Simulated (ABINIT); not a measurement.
# Bands of BN along high-symmetry lines

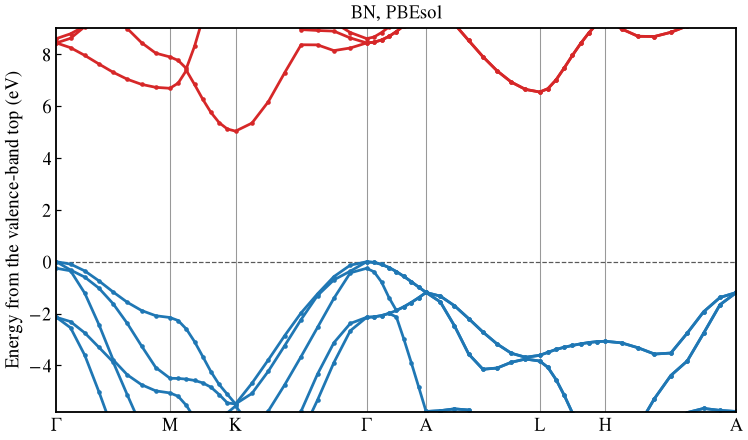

BN (space group P6₃mc, No. 186); a = 2.536 Å and c = 4.199 Å. The bands below were computed with PBEsol in ABINIT (a plane-wave cutoff of 980 eV). Dots are the computed points. Zero is the top of the valence band.

On the lines shown, the highest filled state is at Γ, the lowest empty one at K. That makes an indirect gap of 5.04 eV. Vertical transitions start at 8.32 eV, between Γ and M (about 25 % of the way from Γ). PBEsol as a rule gives too small a gap, so the measured one is probably larger.

| point | highest filled (eV) | lowest empty (eV) | difference (eV) |
| --- | --- | --- | --- |
| Γ | 0.00 | 8.45 | 8.45 |
| M | −2.15 | 6.70 | 8.85 |
| K | −5.49 | 5.04 | 10.53 |
| A | −1.19 | 9.60 | 10.79 |
| L | −3.61 | 6.55 | 10.16 |
| H | −3.07 | 9.37 | 12.44 |

Some of these levels lie outside the frame of the plot.

Measured cost of this study's runs, whether or not they are used above (ABINIT, PBEsol, BN, 4 atoms, cutoff 36 Ha), all on 4 MPI ranks of AMD EPYC 7571, shared host:

| run | k-mesh | wall time |
| --- | --- | --- |
| SCF | 9×9×6 | 29 s |
| bands | – | 29 s |

Each time is that of one step. Some steps read the files of earlier runs, which need not all be listed here.
